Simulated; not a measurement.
# Beyond Born charges in AlAs

Wanted: dynamical quadrupoles and the clamped-ion piezoelectric tensor of AlAs.

Method: DFT PBE, scalar-relativistic, plane waves, norm-conserving pseudopotentials.

## Step 1: The starting structure

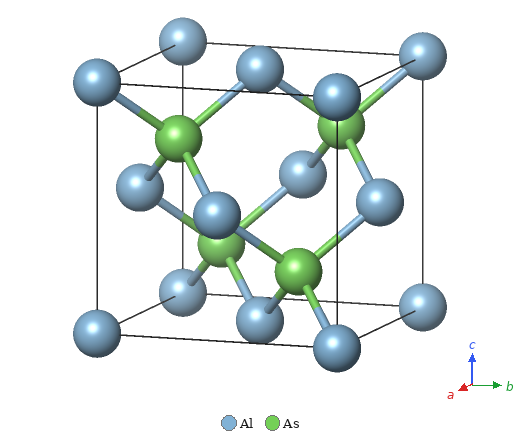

Start, viewed slightly off an axis; aluminium light blue, arsenic green. This picture shows the conventional cell, with its axes. Bonds to atoms that aren't drawn are left out. Some periodic images of atoms are drawn too.

## Step 2: The cell as tabulated

The cell keeps its given size, so that the results do not carry the functional's error in volume. Symmetry or small forces leave the ions in place.

Contents of input.yaml:

```yaml
crystal:
  lattice:
    - [0.0, 2.8304, 2.8304]
    - [2.8304, 0.0, 2.8304]
    - [2.8304, 2.8304, 0.0]
  atoms:
    - { symbol: Al, position: [0.0, 0.0, 0.0] }
    - { symbol: As, position: [0.75, 0.75, 0.75] }
kpoints:
  mp_grid: { grid: [8, 8, 8] }
hamiltonian:
  xc: pbe
  pseudopotentials: { kind: nc }
scf:
  occupations: { method: gaussian, width: 0.02 }
output:
  forces: true
  stress: true
  eigenvalues: true
  populations: true
  write_density: true
  write_potential: true
  elf: true
  volumetric_format: npy
```

On the command line:

```bash
> dft run input.yaml --threads 4 --pin off --max-ram 9216MiB --backend cpu --events-out ev --progress --plain --runs-dir out
```

Numbers of over 12 decimals in the logs are rounded to 6 here.

What it wrote:

```text
Engine: dft, aarch64-unknown-linux-gnu
Pseudopotentials: kind: nc
Pseudopotential: Al, nc, valence charge 3, recommended cutoff 544.227725 eV (normal), Al.nc.paw
Pseudopotential: As, nc, valence charge 15, recommended cutoff 1142.878222 eV (normal), As.nc.paw
Functional definition: PBE
  parameter kappa = 0.804
  parameter beta = 0.066725
  exchange = pbe_x(kappa = kappa, mu = beta*pi^2/3)
  correlation = pbe_c(beta = beta)
Crystal: 2 atoms, lattice volume = 45.350 Å³
Basis set: ecut = 1142.878222 eV, 3943 PW (Γ), exchange–correlation on 90×90×90 points (8 copies of the dense FFT grid, shifted against one another)
Bands: 13, of which v1, the nominal top of the filled ones, is band 9 counted from 1 (8 counted from 0)
Symmetry: 24 space group operations
Space group: F-43m (ITA 216), of the structure as read, at distance tolerance 3.6e-5 Å
k-points: 29 of 512 (time reversal used)
Non-local potential: Al, projectors of the file, l = 0: 2, l = 1: 2, l = 2: 2
Non-local potential: As, projectors of the file, l = 0: 2, l = 1: 2, l = 2: 2
Initial density: superposition of atomic densities (chi_scale 0.1, normalization cell, long waves kept (reshape's long-wave potential 0.00 eV rms))
Initial wavefunctions: pseudopotential atomic-orbital guess
Functional: x = pbe(κ = 0.804, μ = 0.219515), c = pbe(β = 0.066725)
SCF iter   1: F=—  HF=-3054.605087 eV  |F-HF|=—  |Δ(HF+E_count)|=         —  Δρ=3.68e-2  dr2=6.45e-1  ethr=3.10e-3  ⟨swp⟩=6.1  Hψ=2534  notcnv=0
preconditioner: auto → none  [insulator: Δε(μ)=1.791 eV  Ē_g=10.091 eV  σ=0.020 eV  W_gap=1.00  n_scr=14 (ndim 8)  ℏωp=15.6 eV  f_vac=0.000  D(μ)=0.00/eV (n_scr^D=0)  ε∞_Penn≈3.4]
SCF iter   2: F=—  HF=-3054.484132 eV  |F-HF|=—  |Δ(HF+E_count)|=   1.21e-1  Δρ=1.66e-2  dr2=9.50e-2  ethr=3.10e-3  ⟨swp⟩=2.1  Hψ=722  notcnv=0
SCF iter   3: F=—  HF=-3054.477235 eV  |F-HF|=—  |Δ(HF+E_count)|=   6.90e-3  Δρ=4.17e-3  dr2=7.30e-3  ethr=5.28e-4  ⟨swp⟩=3.0  Hψ=751  notcnv=0
SCF iter   4: F=—  HF=-3054.476151 eV  |F-HF|=—  |Δ(HF+E_count)|=   1.08e-3  Δρ=9.04e-4  dr2=1.12e-4  ethr=4.06e-5  ⟨swp⟩=2.2  Hψ=610  notcnv=0
SCF iter   5: F=—  HF=-3054.476202 eV  |F-HF|=—  |Δ(HF+E_count)|=   5.06e-5  Δρ=7.16e-5  dr2=1.53e-6  ethr=6.24e-7  ⟨swp⟩=3.0  Hψ=672  notcnv=0
SCF iter   6: F=—  HF=-3054.476113 eV  |F-HF|=—  |Δ(HF+E_count)|=   8.90e-5  Δρ=1.09e-5  dr2=3.75e-8  ethr=5.56e-10  ⟨swp⟩=12.1  Hψ=3143  notcnv=0
SCF iter   7: F=-3054.476113 eV  HF=-3054.476113 eV  |F-HF|=1.66e-10  |Δ(HF+E_count)|=   2.24e-8  Δρ=1.38e-6  dr2=5.03e-10  ethr=2.09e-10  ⟨swp⟩=6.7  Hψ=2185  notcnv=0
SCF 1 converged in 7 iterations: F = -3054.476113 eV  dr2 = 5.03e-10
SCF converged after 7 iterations
Free energy (F): -3054.476113 eV
Harris-Foulkes:  -3054.476113 eV  (|F-HF|=1.66e-10)
Internal energy: -3054.476113 eV  (E = F + TS)
E sigma→0 (E₀):  -3054.476113 eV
Fermi energy:    7.218982 eV
--- Per-component energies (eV) ---
  E_band       = -264.911096
  E_kinetic    = 2095.669698
  E_local      = -2812.246059  (includes V_loc(G=0)·N_el)
  E_nonlocal   = -1119.828698
  E_hartree    = 1019.221550
  E_xc         = -780.956544
  E_vxc        = -466.949640  (∫ρ·V_xc dr)
  E_ewald      = -1456.336059
  E_smearing   = -0.000000  (= −TS)
  E_closure    = -0.000000  (closes the sum)
  Σ components = -3054.476113   (vs F -3054.476113, Δ=0.00e0)
--- Forces (eV/Å), atoms counted from 1 ---
  atom   1  Al    -0.00000000     0.00000000    -0.00000000
  atom   2  As     0.00000000    -0.00000000    -0.00000000
  max |Σ_I F_I| component: 1.11e-16 eV/Å
--- Stress (GPa, compression-positive) ---
        2.593860       0.000000      -0.000000
       -0.000000       2.593860       0.000000
       -0.000000       0.000000       2.593860
  P = ⅓ Tr σ = 2.5939 GPa (25.939 kbar)
--- Band table (eV; the first three rows and the last of 29) ---
  k-point 0: bands = [... 5 lower, -5.3711, 6.4977, 6.4977, 6.4977, 8.5416, 10.7964, 10.7964, 10.7964]
  k-point 1: bands = [... 5 lower, -5.2184, 5.0714, 6.3370, 6.3370, 9.2892, 11.0783, 11.0783, 11.1998]
  k-point 2: bands = [... 5 lower, -4.7948, 3.1145, 6.0198, 6.0198, 9.1133, 11.4202, 11.4202, 12.9489]
  k-point 28: bands = [... 5 lower, -3.3746, 1.4139, 3.3261, 3.6799, 10.8305, 12.1437, 12.2088, 12.5692]
--- Löwdin populations: 2 sites ---
  site symbol       q [e]
     0     Al      2.6730
     1     As     15.2736
  spilling = 0.002962 (of n_electrons = 18.000000)
```

Wall time 2.6 s (4 threads of Arm Neoverse V1, shared host); peak memory 0.38 GiB; 9.9 s of CPU time.

Numbers from this step:

```yaml
free_energy: -3054.4761 eV
pressure: 2.594 GPa
energy_per_atom: -1527.2381 eV
volume_per_atom: 22.67 Å³
vbm_k: 0, 0, 0
cbm_k: 0, -0.5, -0.5
gap_on_the_ground_state_mesh: 1.443 eV
direct_gap_on_the_ground_state_mesh: 2.044 eV
```

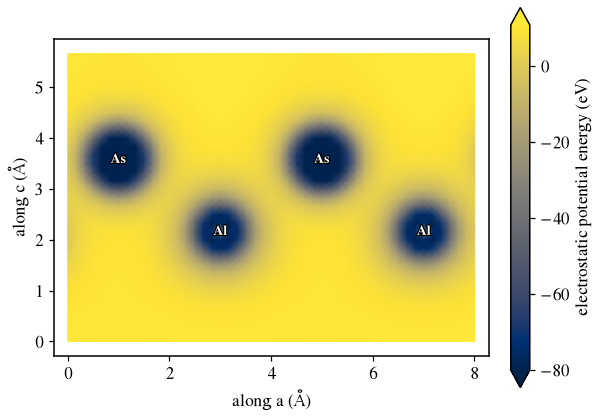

Electrostatic potential energy in the ac plane of a cell with a along [110], b along [-110] and c along [001] of the cube at fractional y = 0.000, with atoms of Al and As within 0.2 Å of it. With pseudopotentials it is smooth inside the atoms' cores, unlike the true potential. The map starts off the cell's origin, so that atoms lie inside it.

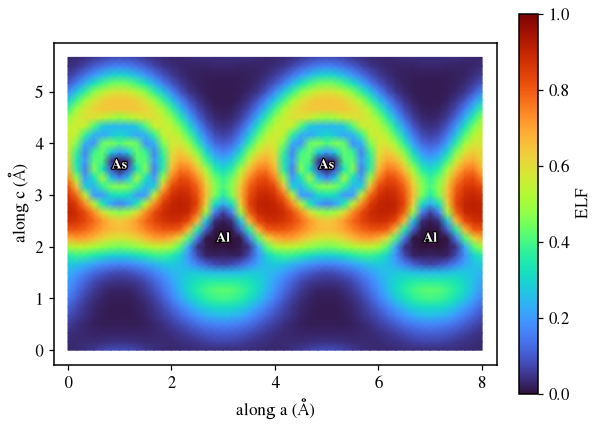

ELF in the ac plane of a cell with a along [110], b along [-110] and c along [001] of the cube at fractional y = 0.000, with atoms of Al and As within 0.2 Å of it. It is the smooth field of the valence electrons, not physical close to the nuclei. The map starts off the cell's origin, so that atoms lie inside it.

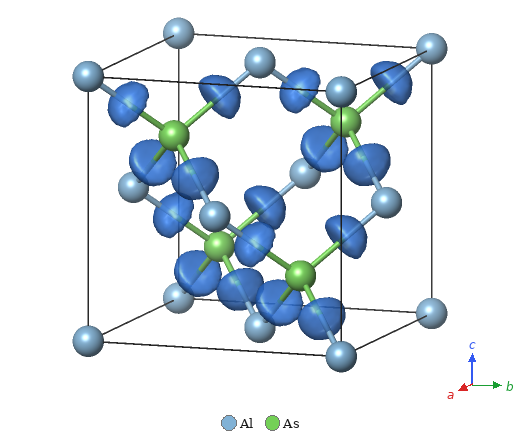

Surface of ELF = 0.83. Bonds to atoms that aren't drawn are left out.

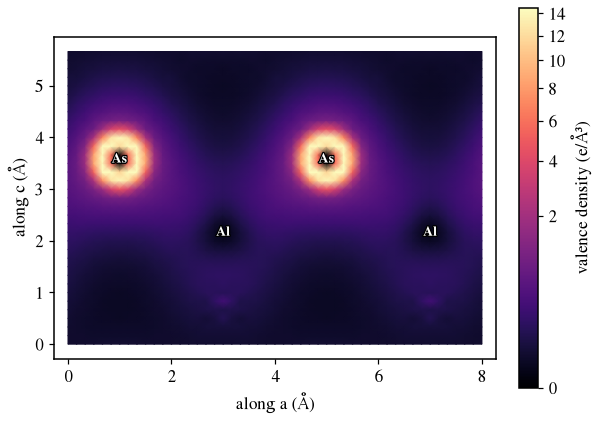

Valence density in the ac plane of a cell with a along [110], b along [-110] and c along [001] of the cube at fractional y = 0.000, with atoms of Al and As within 0.2 Å of it. It is the smooth field of the valence electrons, not physical close to the nuclei. The map starts off the cell's origin, so that atoms lie inside it. The colour scale is stretched toward low values.

## Step 3: Dynamical quadrupoles, k-mesh 8×8×8

Beyond the dipole, a moving atom induces a quadrupole, which enters the long-range coupling of acoustic modes.

input.yaml, the sections that differ from step 2:

```yaml
scf:
  occupations: { method: fixed }
output:
  eigenvalues: true
phonons:
  method: dfpt
  dielectric: true
  rigid_motions: translations
  dynamical_quadrupoles: true
# crystal, kpoints, hamiltonian: as in step 2
```

What it wrote:

```text
[...]
Crystal: 2 atoms, lattice volume = 45.350 Å³
Basis set: ecut = 1142.878222 eV, 3943 PW (Γ), exchange–correlation on 90×90×90 points (8 copies of the dense FFT grid, shifted against one another)
Bands: 13, of which v1, the nominal top of the filled ones, is band 9 counted from 1 (8 counted from 0)
Symmetry: 24 space group operations
k-points: 95 of 512 (irreducible under 4 space group operations, time reversal used)
[...]
SCF iter   1: F=—  HF=-3054.605150 eV  |F-HF|=—  |Δ(HF+E_count)|=         —  Δρ=3.68e-2  dr2=6.46e-1  ethr=3.10e-3  ⟨swp⟩=5.3  Hψ=6523  notcnv=0  defer=178
[...]
SCF iter   8: F=-3054.476113 eV  HF=-3054.476113 eV  |F-HF|=3.64e-12  |Δ(HF+E_count)|=  1.54e-10  Δρ=1.20e-7  dr2=3.06e-12  ethr=1.00e-12  ⟨swp⟩=11.3  Hψ=9712  notcnv=0
SCF 1 converged in 8 iterations: F = -3054.476113 eV  dr2 = 3.06e-12
DFPT response loops at Γ: preconditioner auto → none (the input reference at scf.mixing.eps_inf says where Resta's filter doesn't serve); β = 0.50; Broyden in place of MSR1
WARN: field response: the 8×8×8 k-mesh looks too coarse for the field response at k = (0.0000, 0.0000, 0.0000), direct gap 2.044 eV: take ε∞, Z* and everything formed from them as unconverged in the mesh. The response there varies over an interband length of 2.81 Å as this mesh's differences read it, which a coarse mesh reads short; the mesh's real-space period, 32.0 Å, is under 14 times that, 39.4 Å: field_mesh: auto, beside no phonons.dynamical_quadrupoles, solves it inside a basis that this mesh spans and, under method: fd, where it gets none, on a denser mesh; else type a denser kpoints.mp_grid, and compare
phonons.dynamical_quadrupoles, q = [0.0163, 0.0266, 0.0225]: solved on the whole k mesh, with every displacement of the atoms that it solves, because it does not carry the k mesh onto itself
NSCF: frozen V_eff on 1024 k-points
DFPT response loops at q = (0.016271, 0.026625, 0.022516) (fractional): preconditioner auto → none (the input reference at scf.mixing.eps_inf says where Resta's filter doesn't serve); β = 0.50; Anderson in place of MSR1
[...]
SCF converged after 8 iterations
Free energy (F): -3054.476113 eV
[...]
Internal energy: -3054.476113 eV  (E = F + TS)
E sigma→0 (E₀):  -3054.476113 eV
Fermi energy:    6.497665 eV
[...]
--- Band table (eV; the first three rows and the last of 95) ---
  k-point 0: bands = [... 5 lower, -5.3711, 6.4977, 6.4977, 6.4977, 8.5416, 10.7964, 10.7964, 10.7964]
  k-point 1: bands = [... 5 lower, -5.2184, 5.0714, 6.3370, 6.3370, 9.2892, 11.0783, 11.0783, 11.1998]
  k-point 2: bands = [... 5 lower, -4.7948, 3.1145, 6.0198, 6.0198, 9.1133, 11.4202, 11.4202, 12.9489]
  k-point 94: bands = [... 5 lower, -3.3746, 1.4139, 3.3261, 3.6799, 10.8305, 12.1437, 12.2088, 12.5692]
--- Phonons (Γ-DFPT): 2 representative perturbations + reference, on 95 of 512 k-points (Σ response iterations 11) ---
  k mesh reduced under 4 symmetry operations, with k and −k counted as one. Each operation leaves every solved perturbation unchanged. A smaller set is not considered because the run solves the response to a homogeneous field
  ASR residual: 6.925e-5 → 0.000e0 eV/Å²; symmetrization residual: 2.894e-5 eV/Å²
  ASR residual per site (eV/Å²): 1.43e-7 6.93e-5
  Γ frequencies (cm⁻¹): 0.00 0.00 0.00 360.42 360.42 360.42
  ε∞ (high-frequency dielectric tensor):
        9.057339     0.000000     0.000000
       -0.000000     9.057339     0.000000
        0.000000     0.000000     9.057339
  ε⁰ (static dielectric tensor: ions relaxed, cell fixed):
       10.945569    -0.000000     0.000000
       -0.000000    10.945569     0.000000
        0.000000     0.000000    10.945569
  ε⁰ − ε∞ (ionic part):
        1.888230    -0.000000     0.000000
       -0.000000     1.888230     0.000000
        0.000000     0.000000     1.888230
  softest optical mode at Γ: 360.42 cm⁻¹; the repairs (sum rule, projections) moved no ω² at Γ by more than (1.41 cm⁻¹)²
  Born effective charges Z* (e; rows j = field, columns β = displacement):
    site 0:
         2.11766   -0.00000    0.00000
        -0.00000    2.11766    0.00000
         0.00000   -0.00000    2.11766
    site 1:
        -2.11766    0.00000   -0.00000
         0.00000   -2.11766   -0.00000
        -0.00000    0.00000   -2.11766
  Z* charge neutrality: 5.474e-5 e pre-enforcement
  k-mesh period / interband length: 32.0 Å / 2.81 Å = 11.39 at k = (0.0000, 0.0000, 0.0000), direct gap 2.044 eV — UNDER 14: by this measure the k-mesh is too coarse for the response
  optical modes at Γ without the LO–TO term, one row a degenerate level:
      ω (cm⁻¹)  modes    IR ((D/Å)²/amu)
        360.42      3            15.6462
  optical modes at Γ + LO–TO along q̂ = [1.0000, 0.0000, 0.0000]:
      ω (cm⁻¹)  modes    IR ((D/Å)²/amu)
        360.42      2            10.4308
        396.21      1             5.2154
  optical modes at Γ + LO–TO along q̂ = [0.0000, 1.0000, 0.0000]:
      ω (cm⁻¹)  modes    IR ((D/Å)²/amu)
        360.42      2            10.4308
        396.21      1             5.2154
  optical modes at Γ + LO–TO along q̂ = [0.0000, 0.0000, 1.0000]:
      ω (cm⁻¹)  modes    IR ((D/Å)²/amu)
        360.42      2            10.4308
        396.21      1             5.2154
  Dynamical quadrupoles Q (e·Å), at zero macroscopic field:
    site 0          xx        yy        zz        yz        xz        xy
      x         0.0000    0.0000    0.0000   -7.1003    0.0000   -0.0000
      y        -0.0000    0.0000   -0.0000   -0.0000   -7.1003    0.0000
      z         0.0000    0.0000    0.0000   -0.0000   -0.0000   -7.1003
    site 1          xx        yy        zz        yz        xz        xy
      x        -0.0000   -0.0000   -0.0000    3.2160   -0.0000    0.0000
      y         0.0000    0.0000    0.0000    0.0000    3.2160   -0.0000
      z        -0.0000   -0.0000    0.0000    0.0000    0.0000    3.2160
  Q's dependence on the step in q: 5.53e-2 e·Å; a scale of what the loops' stops leave: 6.60e-4 e·Å; fit residual: 1.16e-4 e·Å
  Born charges from the same solves miss those of the field response on the same k-mesh (before the sum rule is enforced) by 4.77e-2 e
  Clamped-ion proper piezoelectric tensor, from the sum of Q over the cell (C/m²):
                    xx        yy        zz        yz        xz        xy
      x       -0.00000   0.00000   0.00000   0.68615  -0.00000   0.00000
      y        0.00000   0.00000   0.00000  -0.00000   0.68615  -0.00000
      z       -0.00000   0.00000   0.00000   0.00000  -0.00000   0.68615
```

Wall time 24 min (4 threads); peak memory 6.4 GiB; 1.5 h of CPU time.

This step gave:

```
CBM k         : -0.5, 0, -0.5
Γ frequencies : 0, 0, 0, 360.4, 360.4, 360.4 cm⁻¹ (negative: imaginary), no LO-TO term
point group   : -43m
```

ε∞:

```
9.06 0.00 0.00
0.00 9.06 0.00
0.00 0.00 9.06
```

Born charge (rows field, columns displacement) (e), principal values of the symmetric part by kind of site:

| atom | atoms with these values | low | middle | high | mean |
| --- | --- | --- | --- | --- | --- |
| Al1 | 1 | 2.12 | 2.12 | 2.12 | 2.12 |
| As2 | 1 | -2.12 | -2.12 | -2.12 | -2.12 |

In full for Al1:

```
2.12 0.00 0.00
0.00 2.12 0.00
0.00 0.00 2.12
```

ε₀ (ions relaxed, fixed cell):

```
10.95  0.00  0.00
 0.00 10.95  0.00
 0.00  0.00 10.95
```

No LO-TO term; unit eigenvectors of the mass-weighted matrix. The modes at Γ (shares of kinetic energy by element, %):

| mode | frequency (cm⁻¹) | symmetry | Al % | As % |
| --- | --- | --- | --- | --- |
| 1 | 0.0 | T2 | 26 | 74 |
| 2 | 0.0 | T2 | 26 | 74 |
| 3 | 0.0 | T2 | 26 | 74 |
| 4 | 360.4 | T2 | 74 | 26 |
| 5 | 360.4 | T2 | 74 | 26 |
| 6 | 360.4 | T2 | 74 | 26 |

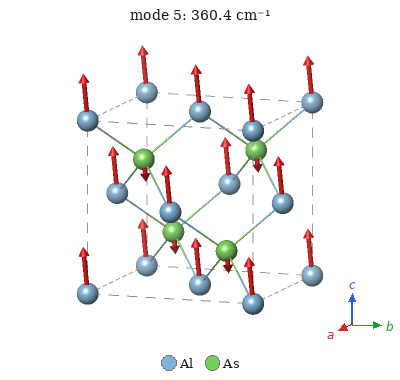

Displacement patterns of mode 5 at Γ; arrows are exaggerated. Bonds to atoms that aren't drawn are left out. Some periodic images of atoms are drawn too.

Transverse modes. Infrared lines, with heights relative to the strongest:

| position (cm⁻¹) | label | IR intensity ((D/A)^2/amu), degenerate modes summed, relative |
| --- | --- | --- |
| 360 | T2 | 100 |

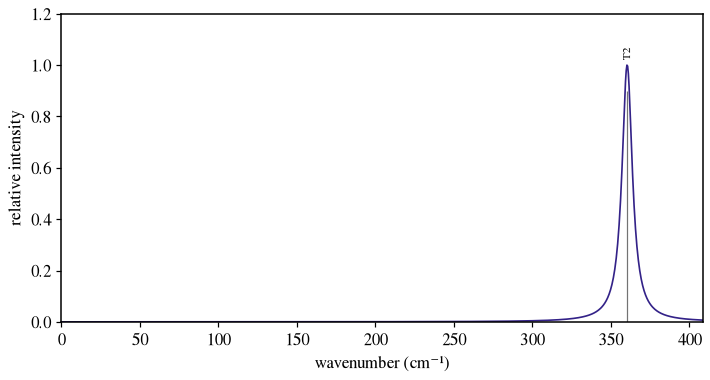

The infrared spectrum, broadened with Lorentzians of width 8 cm⁻¹; bars mark the lines.

The reflectivity, E along x has structure finer than the step of the table below, so its rows give means over 50 cm⁻¹, whole bins alone (the curve runs from 5 to 627 cm⁻¹). Peaks (cm⁻¹: height): 368.0: 0.824.

Lorentz oscillators from the run's modes, damping 2 % of each frequency (typed, at least 3 cm⁻¹). Reflectivity, E along x against wavenumber; means over each step:

| wavenumber (cm⁻¹) | reflectivity, E along x |
| --- | --- |
| 50 | 0.288 |
| 100 | 0.290 |
| 150 | 0.294 |
| 200 | 0.301 |
| 250 | 0.316 |
| 300 | 0.354 |
| 350 | 0.587 |
| 400 | 0.304 |
| 450 | 0.163 |
| 500 | 0.204 |
| 550 | 0.219 |
| 600 | 0.228 |

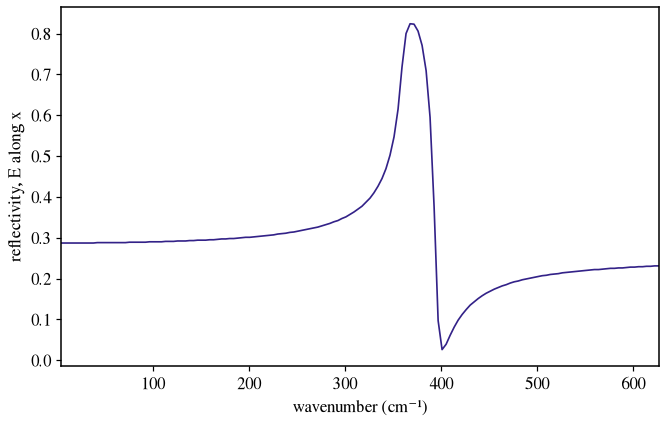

Reflectivity, E along x against wavenumber.

Quadrupole components over 0.05 e·Å (displacement β, moment γδ):

| atom | β | γδ | Q (e·Å) |
| --- | --- | --- | --- |
| Al1 | x | yz | -7.10 |
| Al1 | y | xz | -7.10 |
| Al1 | z | xy | -7.10 |
| As2 | x | yz | 3.22 |
| As2 | y | xz | 3.22 |
| As2 | z | xy | 3.22 |

(Continued in part 2 of 2.)

[Launcher and loader lines and one remark on files are left out of these logs.]

[Logs are printed without paths, hosts, clocks, repeated set-up lines and the standing remarks that a program may print on its own settings, such as how far it seeks lower states.]

[Hosts, paths, dates, database ids (printed as entryN), source tags and the programs' standing remarks are cut or masked in the printed files.]
